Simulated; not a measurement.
CsPbI₂Br. A set of calculations on one system.

Space group P4/mmm. The cell comes from a database of computed structures, not from a measurement.

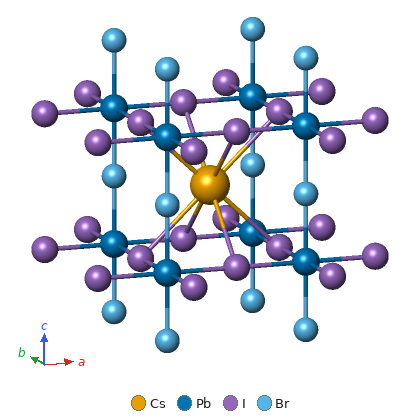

The conventional cell.

Input file:

```
crystal:
  lattice:
    - [6.375296, 0.0, 0.0]
    - [0.0, 6.375296, 0.0]
    - [0.0, 0.0, 5.96222]
  atoms:
    - { symbol: Cs, position: [0.5, 0.5, 0.5] }
    - { symbol: Pb, position: [0.0, 0.0, 0.0] }
    - { symbol: I, position: [0.0, 0.5, 0.0] }
    - { symbol: I, position: [0.5, 0.0, 0.0] }
    - { symbol: Br, position: [0.0, 0.0, 0.5] }
basis:
  ecutwfc: 500
  fft_grid_basis: typed
kpoints:
  mp_grid: { grid: [4, 4, 4] }
hamiltonian:
  xc: pbesol
  pseudopotentials: { kind: paw }
scf:
  occupations: { method: gaussian, width: 0.05 }
output:
  forces: true
  stress: true
  eigenvalues: true
  bader: true
  write_density: true
  volumetric_format: npy
  elf: true
```

Command:

```sh
dft run input.yaml --threads 2 --pin off --max-ram 4096MiB --backend cpu --events-out ev --progress --plain --runs-dir out
```

The picture shows the conventional cell (a = 6.38 Å, b = 6.38 Å, c = 5.96 Å, α = 90.00°, β = 90.00°, γ = 90.00°).

The calculation used DFT PBEsol, scalar-relativistic, plane waves, PAW.

Core electrons are frozen (PAW), so the maps are meaningful between the atoms, not at the nuclei.

Part 1: Bonding charge

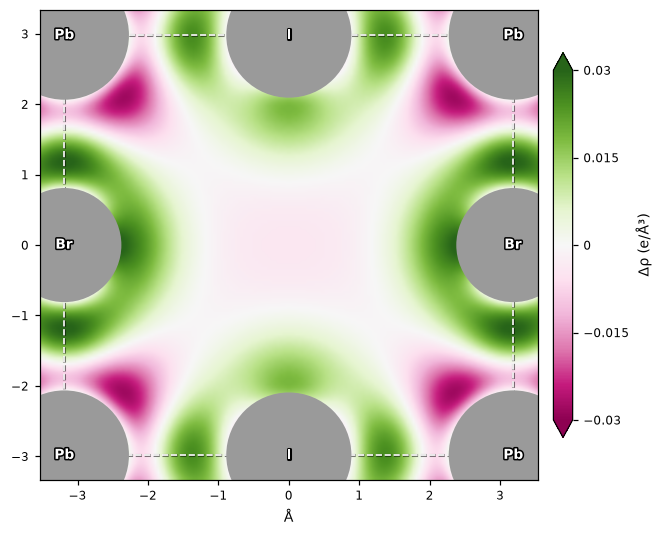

Density of the crystal less the sum of free-atom densities: a map on the (100) plane of the conventional cell, with grey discs over the atomic cores. Cores are masked to 1.0 Å (Cs), 0.9 Å (Pb), 0.9 Å (I) and 0.8 Å (Br).

Question: What does the deformation density say about the bonding?

Answer: Br–Pb (2.98 Å): Δρ is +0.017 e/Å³ at the midpoint, so little or no bond charge builds up halfway.
I–Pb (3.19 Å): Δρ is +0.019 e/Å³ at the midpoint, so little or no bond charge builds up halfway.
Over the whole cell, outside the masked cores, the largest gain lies at the edge of the masked core of Br, and the largest loss, 0.03 e/Å³, lies 1.3 Å from a lead nucleus.
In all about 0.16 e an atom is rearranged against the free atoms.
Bader charges: Cs +0.88, Pb +0.99, I −0.60 and Br −0.66 e.

Part 2: One group of states

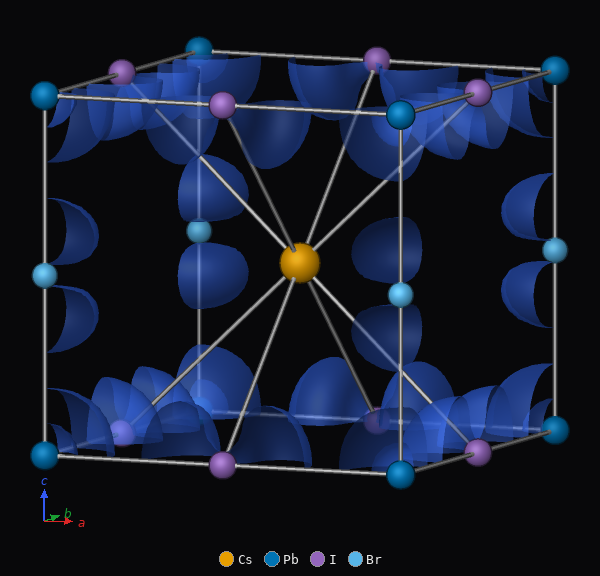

Density of the Kohn–Sham states from −0.6 to 0.0 eV about the valence-band maximum (the top of the valence band), scaled to one electron a cell: blue surface at 0.015 1/Å³, in the conventional cell seen slightly off an axis.

Question: Which atoms and orbitals make up these states?

Answer: Löwdin projections on the PAW files' atomic orbitals give I 5p (55 %), Pb 6s (20 %) and Br 4p (20 %). In space (atomic cells sized by Bader volumes) the density divides as I about 55 %, Br about 20 %, Pb about 20 % and Cs little.

Part 3: Taking out a sublattice

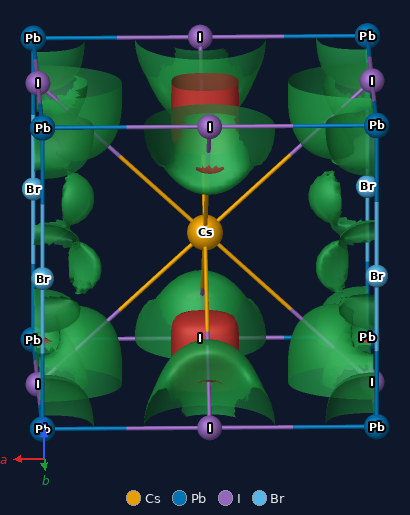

*Density of the crystal less the densities of its Cs sublattice and of the rest (Pb, I and Br), each computed alone with the atoms in place (the rest with spin, the Cs sublattice without): green surfaces at +0.005 and red ones at −0.005 e/Å³, in the conventional cell seen at an oblique angle (the regions close to the nuclei are left out). Cores are masked to 1.0 Å (Cs), 0.9 Å (Pb), 0.9 Å (I) and 0.8 Å (Br).*

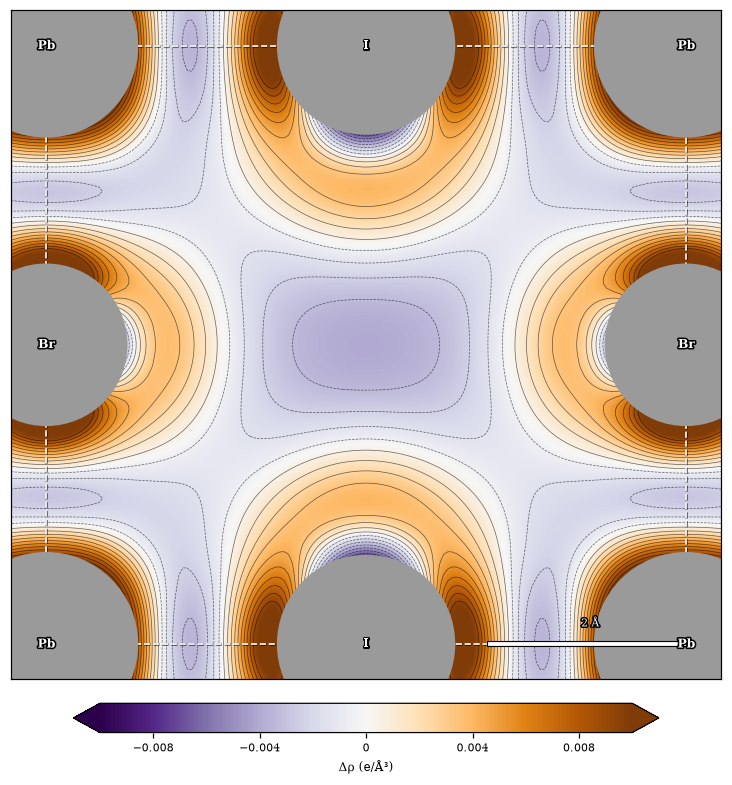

Also shown: a map on the (100) plane of the conventional cell, with grey discs over the atomic cores.

Question: How does charge move when the Cs sublattice is put in?

Answer: Over the whole cell, outside the masked cores, the largest gain lies at the edge of the masked cores of I and Br, and the largest loss, 0.007 e/Å³, lies 2.2 Å from a caesium nucleus.
About 0.3 e is rearranged for each Cs atom.
By Bader's partition Cs carries +0.88 e, so it gives electrons to the rest.

Question: How much energy binds the Cs sublattice to the rest, with both frozen?

Answer: E(crystal) − E(Cs sublattice) − E(rest) is −4.7 eV for each Cs atom (negative: bound). The references are the frozen sublattices, not the elements, so this isn't a formation energy. A moment in a sublattice run without spin would make it less negative.

Part 4: Moving an atom

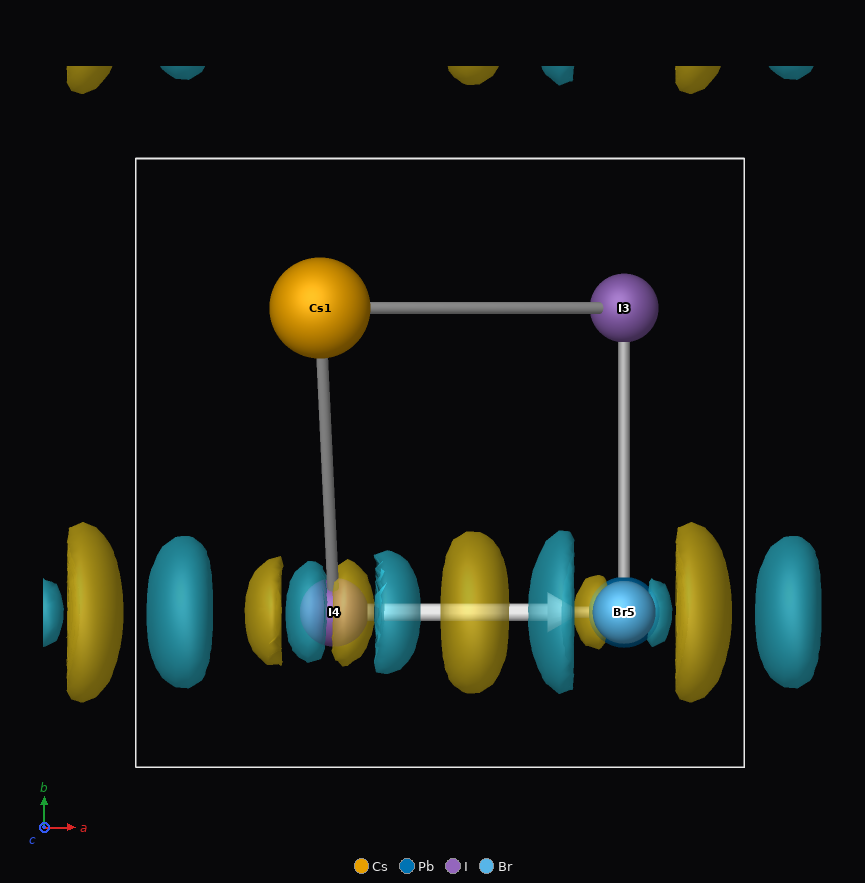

*I4 was moved by 0.15 Å along [1 0 0] in the axes of the cell drawn (arrow, not to scale). Change of the density less the rigid motion of the neutral atom's own density: yellow surfaces at +0.006 and cyan ones at −0.006 e/Å³, in the cell of the calculation (origin moved) seen along the c axis.*

Question: How do the electrons respond beyond following the atom?

Answer: About 0.09 e is rearranged in the cell. Outside the cores the largest gain, 0.016 e/Å³, lies 1.5 Å from a lead nucleus and 1.5 Å from an iodine one, and the largest loss, 0.013 e/Å³, lies 1.7 Å from an iodine nucleus and 1.7 Å from a lead one.

Question: What restoring force does the calculation give for this move?

Answer: The force on it changes by 0.23 eV/Å along the move, against it: a stiffness of about 1.6 eV/Å² for this sublattice shift.

Part 5: Doping

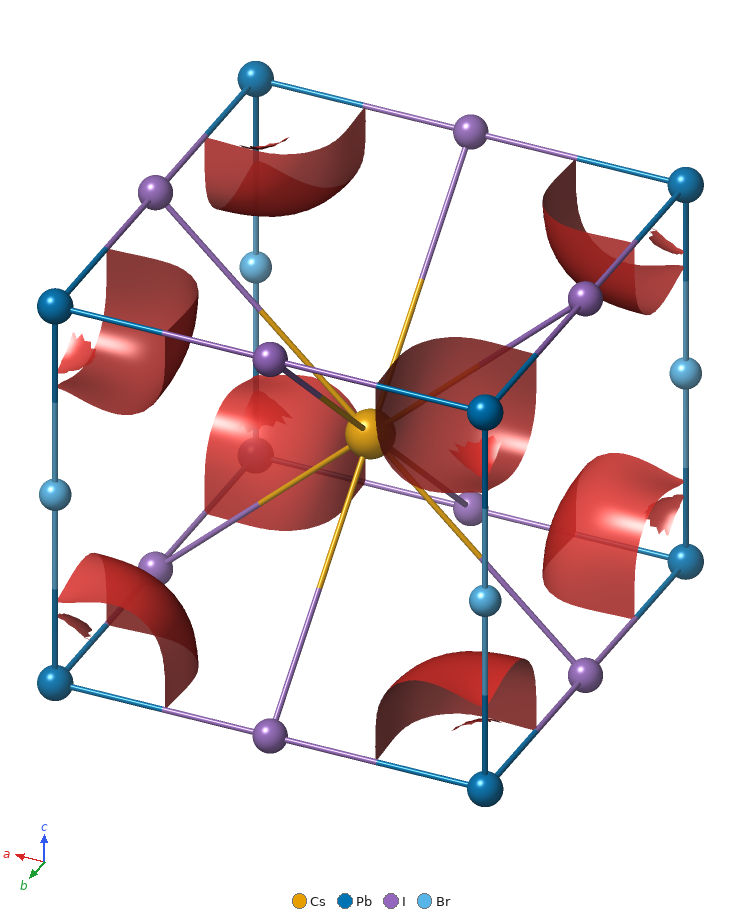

Where the extra electron sits when 0.1 electron is added to the 5-atom cell of the calculation (uniform compensating background, atoms fixed); the change of density for each carrier, counted positive where the carrier is: red surfaces at +0.01, none at −0.01 1/Å³, in the conventional cell seen at an oblique angle (the regions close to the nuclei are left out). Cores are masked to 1.0 Å (Cs), 0.9 Å (Pb), 0.9 Å (I) and 0.8 Å (Br).

Question: Describe the change of density.

Answer: Summed over atomic cells sized by the Bader volumes, the added electron divides as I about 45 %, Pb about 30 %, Br about 20 % and Cs little; the most favoured element is Pb, which fills 10 % of the volume.
Over the whole cell, outside the cores, it is densest 1.2 Å from a lead nucleus.
The counter-flow of charge adds up to under 0.1 e for each carrier.
These are shares of the net change, screening included; the states that take the carrier can be more concentrated.

Part 6: Putting it together

The electron favours Pb (30 % of it on 10 % of the volume), in line with the bottom of the conduction band, which is mainly Pb 6p. A carrier enters the states at the band edge, and screening then spreads part of it over the cell.

Run times: 38 s (base cell), 17 s (state densities), 67 s (the rest), 5.3 s (sublattice Cs), 47 s (moved atom) and 36 s (electron), on 2 threads of Arm Neoverse N1 (shared host).
